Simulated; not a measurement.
# CuH2O+ (singlet): one geometry, many settings at a displaced geometry (v2)

What do other methods and options give for CuH2O+ (singlet) at this geometry, and how long do they take?

Method: the settings change from run to run; program: unnamed code, Gaussian basis.

13 further runs of the same task are left out: 6 for a known fault of the program, 3 that didn't finish, 4 set aside as unsound or not needed.

## (1) The geometry

The geometry is a PBE0/def2-TZVP stationary point (not a proven minimum) with its atoms shifted at random (size 0.100 Å).

4 atoms, charge 1, spin multiplicity 1.

Atoms are counted from 1 here; the program's logs count them from 0.

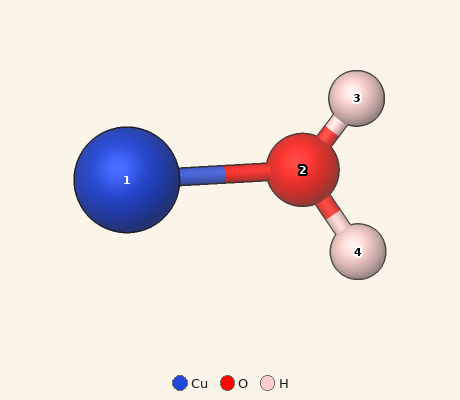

The structure; copper blue, oxygen red, hydrogen pink; atoms are numbered from 1 in the order of the file.

## (2) MP2 on RHF/def2-SVP

in.yaml reads:

```yaml
crystal:
  periodic: [false, false, false]
  atoms:
    - {symbol: Cu, position_ang: [0.033497, -0.000365, 0.439628]}
    - {symbol: O, position_ang: [-0.131378, 0.008009, -1.487683]}
    - {symbol: H, position_ang: [-0.054757, 0.756940, -2.060115]}
    - {symbol: H, position_ang: [0.028351, -0.861039, -2.041901]}
basis:
  gaussian: {orbitals: def2-SVP}
total_charge: 1
magnetization: {spin_polarized: false}
correlation: {method: mp2, electrons: all}
output: {forces: true}
```

Launch:

```
dft run in.yaml --threads 1 --pin off --events-out ev --progress --plain --max-ram 2393MiB
```

Output:

```text
Functional definition: HF
  name "HF"
  cite "Fock, Z. Phys. 61, 126 (1930) doi:10.1007/BF01340294"
  parent pbe
  exchange = exact_x
  correlation = 0
580 factors; integrals over basis functions are off by at most 1.3e-3 eV
mean field evaluation 1: about -46640.1461 eV, gradient 9.1e1 eV
mean field evaluation 2: about -46640.2307 eV, gradient 9.1e1 eV
mean field evaluation 4: about -46652.8533 eV, gradient 7.0e0 eV
mean field evaluation 8: about -46653.0029 eV, gradient 7.1e-1 eV
mean field -46653.00443044 eV, -1714.4662902765 hartree, gradient 2.6e-6 eV, S^2 0.000000; 0 other end points of the search recorded, 0 dependent functions left out
reference -46653.00443044 eV, -1714.4662902765 hartree; 19, 19 occupied and 36, 36 virtual orbitals, 580 factors
second order -15.37097065 eV of doubles, -0.00000000 eV of singles
the calculation of the forces begins
mean field evaluation 16: about -46652.8803 eV, gradient 8.1e-1 eV
Total energy: -46668.37540109 eV, -1715.0311630291 hartree
Atom 0 at     0.033497    -0.000365     0.439628 Å, force     0.007045     0.050482     0.389583 eV/Å
Atom 1 at    -0.131378     0.008009    -1.487683 Å, force     0.356011    -3.672343    -0.820215 eV/Å
Atom 2 at    -0.054757     0.756940    -2.060115 Å, force     0.125472     0.822721    -0.956434 eV/Å
Atom 3 at     0.028351    -0.861039    -2.041901 Å, force    -0.488528     2.799141     1.387067 eV/Å
Dipole moment:     0.105995    -0.047890    -0.219954 e Å
```

Run time: 0.87 s. Hardware: 1 thread of Arm Neoverse V2, shared host.

## (3) CCSD(T) on RHF/def2-mTZVP

in.yaml: that of step 2 with these lines changed.

```diff
@@ -8,6 +8,7 @@
 basis:
-  gaussian: {orbitals: def2-SVP}
+  gaussian: {orbitals: def2-mTZVP}
 total_charge: 1
 magnetization: {spin_polarized: false}
-correlation: {method: mp2, electrons: all}
+hamiltonian: {pseudopotentials: {relativity: none}}
+correlation: {method: ccsd_t, electrons: outside_noble_gas}
 output: {forces: true}
```

Launched as before.

Output:

```text
Functional definition: HF
  name "HF"
  cite "Fock, Z. Phys. 61, 126 (1930) doi:10.1007/BF01340294"
  parent pbe
  exchange = exact_x
  correlation = 0
651 factors; integrals over basis functions are off by at most 1.1e-3 eV
mean field evaluation 1: about -46645.3462 eV, gradient 1.4e2 eV
mean field evaluation 2: about -46645.4185 eV, gradient 1.4e2 eV
mean field evaluation 4: about -46661.0829 eV, gradient 1.4e1 eV
mean field evaluation 8: about -46661.4139 eV, gradient 8.6e-1 eV
mean field evaluation 16: about -46661.4182 eV, gradient 3.3e-6 eV
mean field evaluation 32: about -46649.2699 eV, gradient 8.3e-1 eV
mean field evaluation 64: about -46649.2724 eV, gradient 3.6e-1 eV
mean field evaluation 96: about -46649.7467 eV, gradient 5.1e-2 eV
mean field -46661.41820023 eV, -1714.7754906133 hartree, gradient 3.3e-6 eV, S^2 0.000000; 0 other end points of the search recorded, 0 dependent functions left out
10 core orbitals not correlated: weight in the atoms' cores, before any rotation towards them, 1.000 or more for the frozen orbitals, at most 0.000 for the correlated occupied ones
reference -46661.41820023 eV, -1714.7754906133 hartree; 9, 9 occupied and 44, 44 virtual orbitals, 651 factors
second order -13.56321653 eV of doubles, -0.00000000 eV of singles
cycle   1  -11.72145976 eV  change     1.8e0 eV  update   1.4e-1
cycle   2  -12.40524945 eV  change   -6.8e-1 eV  update   6.2e-2
cycle   3  -12.50313982 eV  change   -9.8e-2 eV  update   2.2e-2
cycle   4  -12.49347405 eV  change    9.7e-3 eV  update   1.2e-2
cycle   5  -12.48704524 eV  change    6.4e-3 eV  update   8.8e-3
cycle   6  -12.49891650 eV  change   -1.2e-2 eV  update   5.3e-3
cycle   7  -12.49855076 eV  change    3.7e-4 eV  update   2.2e-3
cycle   8  -12.49668879 eV  change    1.9e-3 eV  update   7.7e-4
cycle   9  -12.49733271 eV  change   -6.4e-4 eV  update   3.2e-4
cycle  10  -12.49782932 eV  change   -5.0e-4 eV  update   1.5e-4
cycle  11  -12.49754313 eV  change    2.9e-4 eV  update   5.7e-5
cycle  12  -12.49751177 eV  change    3.1e-5 eV  update   3.7e-5
cycle  13  -12.49757878 eV  change   -6.7e-5 eV  update   1.6e-5
cycle  14  -12.49754619 eV  change    3.3e-5 eV  update   1.1e-5
cycle  15  -12.49755105 eV  change   -4.9e-6 eV  update   7.4e-6
cycle  16  -12.49756856 eV  change   -1.8e-5 eV  update   3.8e-6
perturbative correction -0.34747385 eV, -0.0127694283 hartree
the calculation of the forces begins
Total energy: -46674.26324264 eV, -1715.2475372150 hartree
Atom 0 at     0.033497    -0.000365     0.439628 Å, force     0.038259     0.050508     0.494145 eV/Å
Atom 1 at    -0.131378     0.008009    -1.487683 Å, force     0.185287    -3.580217    -0.638627 eV/Å
Atom 2 at    -0.054757     0.756940    -2.060115 Å, force     0.180759     1.031302    -1.080342 eV/Å
Atom 3 at     0.028351    -0.861039    -2.041901 Å, force    -0.404304     2.498408     1.224824 eV/Å
Dipole moment:     0.091733    -0.041864    -0.208421 e Å
```

Run time: 5.5 s. Hardware: 1 thread of Arm Neoverse V2, shared host.

From the report: correlation -12.8450 eV; T1 0.025; largest double amplitude 0.03.

## (4) MP2 on UHF/def2-SVP

in.yaml: that of step 3 with these lines changed.

```diff
@@ -8,7 +8,6 @@
 basis:
-  gaussian: {orbitals: def2-mTZVP}
+  gaussian: {orbitals: def2-SVP}
 total_charge: 1
-magnetization: {spin_polarized: false}
-hamiltonian: {pseudopotentials: {relativity: none}}
-correlation: {method: ccsd_t, electrons: outside_noble_gas}
+magnetization: {spin_polarized: true, initial_magnetization: 0}
+correlation: {method: mp2, electrons: outside_noble_gas}
 output: {forces: true}
```

The command is unchanged.

Output:

```text
Functional definition: HF
  name "HF"
  cite "Fock, Z. Phys. 61, 126 (1930) doi:10.1007/BF01340294"
  parent pbe
  exchange = exact_x
  correlation = 0
580 factors; integrals over basis functions are off by at most 1.3e-3 eV
mean field evaluation 1: about -46640.1461 eV, gradient 6.4e1 eV
mean field evaluation 2: about -46640.2307 eV, gradient 6.4e1 eV
mean field evaluation 4: about -46652.8533 eV, gradient 5.0e0 eV
mean field evaluation 8: about -46653.0042 eV, gradient 7.8e-2 eV
mean field evaluation 16: about -46646.4110 eV, gradient 3.4e1 eV
mean field evaluation 32: about -46646.0748 eV, gradient 3.9e1 eV
mean field evaluation 64: about -46644.8734 eV, gradient 6.6e0 eV
mean field evaluation 96: about -46640.3756 eV, gradient 7.5e1 eV
mean field -46653.00443044 eV, -1714.4662902765 hartree, gradient 1.8e-6 eV, S^2 0.000000; 4 other end points of the search recorded, 0 dependent functions left out
10 core orbitals not correlated: weight in the atoms' cores, before any rotation towards them, 1.000 or more for the frozen orbitals, at most 0.000 for the correlated occupied ones
reference -46653.00443044 eV, -1714.4662902765 hartree; 9, 9 occupied and 36, 36 virtual orbitals, 580 factors
second order -13.20867183 eV of doubles, -0.00000000 eV of singles
the calculation of the forces begins
Total energy: -46666.21310227 eV, -1714.9517000129 hartree
Atom 0 at     0.033497    -0.000365     0.439628 Å, force     0.004708     0.051386     0.370948 eV/Å
Atom 1 at    -0.131378     0.008009    -1.487683 Å, force     0.352561    -3.681921    -0.759213 eV/Å
Atom 2 at    -0.054757     0.756940    -2.060115 Å, force     0.128237     0.847622    -0.981461 eV/Å
Atom 3 at     0.028351    -0.861039    -2.041901 Å, force    -0.485507     2.782913     1.369726 eV/Å
Dipole moment:     0.106078    -0.047824    -0.218954 e Å
```

It took 2.5 s on 1 thread of Arm Neoverse V2, shared host.

From the report: ⟨S²⟩ of the determinant 0.000 (pure singlet: 0.00).

## (5) BCCD on UHF/def2-SVP

in.yaml: that of step 4 with these lines changed.

```diff
@@ -11,3 +11,2 @@
 magnetization: {spin_polarized: true, initial_magnetization: 0}
-correlation: {method: mp2, electrons: outside_noble_gas}
-output: {forces: true}
+correlation: {method: bccd, electrons: outside_noble_gas, diis_vectors: 12}
```

Launched as before.

Output:

```text
Functional definition: HF
  name "HF"
  cite "Fock, Z. Phys. 61, 126 (1930) doi:10.1007/BF01340294"
  parent pbe
  exchange = exact_x
  correlation = 0
580 factors; integrals over basis functions are off by at most 1.3e-3 eV
mean field evaluation 1: about -46640.1461 eV, gradient 6.4e1 eV
mean field evaluation 2: about -46640.2307 eV, gradient 6.4e1 eV
mean field evaluation 4: about -46652.8533 eV, gradient 5.0e0 eV
mean field evaluation 8: about -46653.0042 eV, gradient 7.8e-2 eV
mean field evaluation 16: about -46645.9852 eV, gradient 4.0e1 eV
mean field evaluation 32: about -46651.3138 eV, gradient 3.0e-1 eV
mean field evaluation 64: about -46639.6968 eV, gradient 2.5e1 eV
mean field evaluation 96: about -46651.8795 eV, gradient 6.8e-1 eV
mean field evaluation 128: about -46651.3247 eV, gradient 2.3e-4 eV
mean field evaluation 160: about -46651.8940 eV, gradient 4.4e-1 eV
mean field evaluation 192: about -46651.8679 eV, gradient 6.3e-1 eV
mean field evaluation 224: about -46651.9099 eV, gradient 8.3e-1 eV
mean field evaluation 256: about -46640.0385 eV, gradient 2.5e1 eV
mean field evaluation 288: about -46651.2223 eV, gradient 3.0e-2 eV
mean field evaluation 320: about -46651.4141 eV, gradient 1.1e-2 eV
mean field evaluation 352: about -46651.4142 eV, gradient 2.8e-4 eV
mean field -46653.00443044 eV, -1714.4662902765 hartree, gradient 1.8e-6 eV, S^2 0.000000; 8 other end points of the search recorded, 0 dependent functions left out
determinant -46653.00443044 eV, -1714.4662902765 hartree, with singles and doubles -46665.56050863 eV, -1714.9277176392 hartree
determinant -46651.41422514 eV, -1714.4078513096 hartree, with singles and doubles -46662.15735044 eV, -1714.8026538825 hartree
determinant -46651.32471066 eV, -1714.4045617130 hartree, with singles and doubles -46662.02403171 eV, -1714.7977545096 hartree
determinant -46651.22248767 eV, -1714.4008050874 hartree, with singles and doubles -46661.93721804 eV, -1714.7945641658 hartree
determinant -46651.22223918 eV, -1714.4007959558 hartree, with singles and doubles -46661.93832376 eV, -1714.7946048003 hartree
10 core orbitals not correlated: weight in the atoms' cores, before any rotation towards them, 1.000 or more for the frozen orbitals, at most 0.000 for the correlated occupied ones
reference -46653.00443044 eV, -1714.4662902765 hartree; 9, 9 occupied and 36, 36 virtual orbitals, 580 factors
second order -13.20867183 eV of doubles, -0.00000000 eV of singles
cycle   1  -12.49046816 eV  change    6.6e-2 eV  update   1.8e-2
cycle   2  -12.48520985 eV  change    5.3e-3 eV  update   7.4e-3
cycle   3  -12.49244169 eV  change   -7.2e-3 eV  update   1.7e-3
cycle   4  -12.48809727 eV  change    4.3e-3 eV  update   1.3e-3
cycle   5  -12.48675584 eV  change    1.3e-3 eV  update   6.9e-4
cycle   6  -12.48695704 eV  change   -2.0e-4 eV  update   4.5e-4
cycle   7  -12.48699764 eV  change   -4.1e-5 eV  update   1.2e-4
cycle   8  -12.48680562 eV  change    1.9e-4 eV  update   5.7e-5
cycle   9  -12.48678999 eV  change    1.6e-5 eV  update   1.7e-5
Total energy: -46665.49122043 eV, -1714.9251713447 hartree
```

Wall time 13 s (1 thread of Arm Neoverse V2, shared host).

From the report: ⟨S²⟩ of the determinant 0.000 (pure singlet: 0.00); correlation -12.4868 eV; largest double amplitude 0.03.

## (6) HF/def2-SVP

in.yaml: that of step 5 with these lines changed.

```diff
@@ -10,3 +10,6 @@
 total_charge: 1
-magnetization: {spin_polarized: true, initial_magnetization: 0}
-correlation: {method: bccd, electrons: outside_noble_gas, diis_vectors: 12}
+magnetization: {spin_polarized: false}
+hamiltonian: {xc: hf}
+accuracy: high
+scf: {lower_state_search: full}
+output: {orbitals: {seedname: orbitals}}
```

Same command.

Output:

```text
Functional definition: HF
  name "HF"
  cite "Fock, Z. Phys. 61, 126 (1930) doi:10.1007/BF01340294"
  parent pbe
  exchange = exact_x
  correlation = 0
1154 factors; integrals over basis functions are off by at most 4.2e-9 eV
mean field evaluation 1: about -46640.1368 eV, gradient 9.1e1 eV
mean field evaluation 2: about -46640.2282 eV, gradient 9.1e1 eV
mean field evaluation 4: about -46652.8504 eV, gradient 7.0e0 eV
mean field evaluation 8: about -46653.0032 eV, gradient 7.3e-1 eV
mean field evaluation 16: about -46653.0047 eV, gradient 2.5e-8 eV
mean field evaluation 32: about -46653.0047 eV, gradient 1.7e-8 eV
mean field -46653.00470861 eV, -1714.4663004990 hartree, gradient 2.7e-8 eV, S^2 0.000000; 2 other end points of the search recorded, 0 dependent functions left out
reference -46653.00470861 eV, -1714.4663004990 hartree; 19, 19 occupied and 36, 36 virtual orbitals, 1154 factors
Total energy: -46653.00470861 eV, -1714.4663004990 hartree
```

It took 1.1 s on 1 thread of Arm Neoverse V2, shared host.

## (7) BCCD on RHF/def2-mTZVP

in.yaml: that of step 6 with these lines changed.

```diff
@@ -8,8 +8,7 @@
 basis:
-  gaussian: {orbitals: def2-SVP}
+  gaussian: {orbitals: def2-mTZVP}
 total_charge: 1
 magnetization: {spin_polarized: false}
-hamiltonian: {xc: hf}
+correlation: {method: bccd, electrons: outside_noble_gas, diis_vectors: 2}
 accuracy: high
-scf: {lower_state_search: full}
-output: {orbitals: {seedname: orbitals}}
+output: {forces: true}
```

Launched as before.

Output:

```text
Functional definition: HF
  name "HF"
  cite "Fock, Z. Phys. 61, 126 (1930) doi:10.1007/BF01340294"
  parent pbe
  exchange = exact_x
  correlation = 0
1220 factors; integrals over basis functions are off by at most 4.4e-9 eV
mean field evaluation 1: about -46645.1084 eV, gradient 1.4e2 eV
mean field evaluation 2: about -46645.2779 eV, gradient 1.4e2 eV
mean field evaluation 4: about -46661.0408 eV, gradient 1.4e1 eV
mean field evaluation 8: about -46661.4133 eV, gradient 1.1e0 eV
mean field evaluation 16: about -46661.4182 eV, gradient 7.8e-9 eV
mean field evaluation 32: about -46646.7849 eV, gradient 4.1e1 eV
mean field evaluation 64: about -46649.2715 eV, gradient 1.2e0 eV
mean field -46661.41823945 eV, -1714.7754920545 hartree, gradient 2.9e-8 eV, S^2 0.000000; 0 other end points of the search recorded, 0 dependent functions left out
10 core orbitals not correlated: weight in the atoms' cores, before any rotation towards them, 1.000 or more for the frozen orbitals, at most 0.000 for the correlated occupied ones
reference -46661.41823945 eV, -1714.7754920545 hartree; 9, 9 occupied and 44, 44 virtual orbitals, 1220 factors
second order -13.56323471 eV of doubles, -0.00000000 eV of singles
cycle   1  -11.48872805 eV  change     2.1e0 eV  update   1.4e-1
cycle   2  -12.29208635 eV  change   -8.0e-1 eV  update   8.5e-2
cycle   3  -12.43572998 eV  change   -1.4e-1 eV  update   2.3e-2
cycle   4  -12.38931110 eV  change    4.6e-2 eV  update   1.3e-2
cycle   5  -12.41937909 eV  change   -3.0e-2 eV  update   8.5e-3
cycle   6  -12.41445704 eV  change    4.9e-3 eV  update   5.7e-3
cycle   7  -12.40815239 eV  change    6.3e-3 eV  update   3.1e-3
cycle   8  -12.40885092 eV  change   -7.0e-4 eV  update   1.6e-3
cycle   9  -12.40411216 eV  change    4.7e-3 eV  update   8.3e-4
cycle  10  -12.40508178 eV  change   -9.7e-4 eV  update   4.2e-4
cycle  11  -12.40506168 eV  change    2.0e-5 eV  update   2.2e-4
cycle  12  -12.40518010 eV  change   -1.2e-4 eV  update   1.5e-4
cycle  13  -12.40541181 eV  change   -2.3e-4 eV  update   6.9e-5
cycle  14  -12.40530422 eV  change    1.1e-4 eV  update   3.8e-5
cycle  15  -12.40532869 eV  change   -2.4e-5 eV  update   1.9e-5
cycle  16  -12.40533119 eV  change   -2.5e-6 eV  update   9.9e-6
cycle  17  -12.40533824 eV  change   -7.0e-6 eV  update   6.7e-6
cycle  18  -12.40534256 eV  change   -4.3e-6 eV  update   4.5e-6
cycle  19  -12.40534158 eV  change    9.9e-7 eV  update   2.3e-6
cycle  20  -12.40534321 eV  change   -1.6e-6 eV  update   1.6e-6
cycle  21  -12.40534203 eV  change    1.2e-6 eV  update   1.0e-6
cycle  22  -12.40534238 eV  change   -3.6e-7 eV  update   4.7e-7
cycle  23  -12.40534188 eV  change    5.1e-7 eV  update   3.0e-7
cycle  24  -12.40534183 eV  change    4.6e-8 eV  update   2.1e-7
cycle  25  -12.40534176 eV  change    7.4e-8 eV  update   1.2e-7
cycle  26  -12.40534174 eV  change    1.9e-8 eV  update   7.4e-8
cycle  27  -12.40534175 eV  change   -7.0e-9 eV  update   4.7e-8
cycle  28  -12.40534136 eV  change    3.9e-7 eV  update   1.0e-7
cycle  29  -12.40534139 eV  change   -3.3e-8 eV  update   3.4e-8
cycle  30  -12.40534137 eV  change    2.4e-8 eV  update   2.0e-8
cycle  31  -12.40534136 eV  change    7.3e-9 eV  update   1.3e-8
cycle  32  -12.40534136 eV  change   -1.7e-9 eV  update   7.5e-9
cycle  33  -12.40534135 eV  change    6.0e-9 eV  update   4.2e-9
cycle  34  -12.40534136 eV  change   -1.9e-9 eV  update   2.3e-9
cycle  35  -12.40534135 eV  change    1.4e-9 eV  update   1.4e-9
the calculation of the forces begins
Total energy: -46673.82358080 eV, -1715.2313799406 hartree
Atom 0 at     0.033497    -0.000365     0.439628 Å, force     0.043177     0.049687     0.614147 eV/Å
Atom 1 at    -0.131378     0.008009    -1.487683 Å, force     0.223294    -3.591095    -0.876119 eV/Å
Atom 2 at    -0.054757     0.756940    -2.060115 Å, force     0.164241     0.925360    -1.020406 eV/Å
Atom 3 at     0.028351    -0.861039    -2.041901 Å, force    -0.430712     2.616049     1.282378 eV/Å
Dipole moment:     0.093641    -0.042397    -0.205728 e Å
```

Wall time 17 s (1 thread of Arm Neoverse V2, shared host); peak memory 0.34 GiB.

From the report: correlation -12.4053 eV; largest double amplitude 0.03.

## (8) All runs side by side

Where basis and cores are those of an earlier RCCSDT(Q)/def2-SVP run (-46665.8882 eV), and the state is the same kind, the miss against it is given.

```
                    level         correlated  functions  energy (eV)  from RCCSDT(Q) (meV)    time
      MP2 on RHF/def2-SVP                all         55  -46668.3754                        0.87 s
CCSD(T) on RHF/def2-mTZVP  outside noble gas         63  -46674.2632                         5.5 s
      MP2 on UHF/def2-SVP  outside noble gas         55  -46666.2131                -324.9   2.5 s
     BCCD on UHF/def2-SVP  outside noble gas         55  -46665.4912                 396.9    13 s
              HF/def2-SVP                            55  -46653.0047               12883.5   1.1 s
   BCCD on RHF/def2-mTZVP  outside noble gas         63  -46673.8236                          17 s
```

## (9) What came out

| quantity | value |
| --- | --- |
| runs | 6 |
| quickest | MP2 on RHF/def2-SVP, 0.87 s |
| slowest | BCCD on RHF/def2-mTZVP, 17 s |

**Reading.** Total energies in different bases, with other cores or another treatment of relativity can't be set against each other. BCCD on RHF/def2-mTZVP took 19 times as long as MP2 on RHF/def2-SVP; the jobs differ in more than the method. Among the correlated runs with a miss given, it spans -325 to +397 meV. Hartree-Fock, CASSCF and CASCI lack dynamic correlation by design.
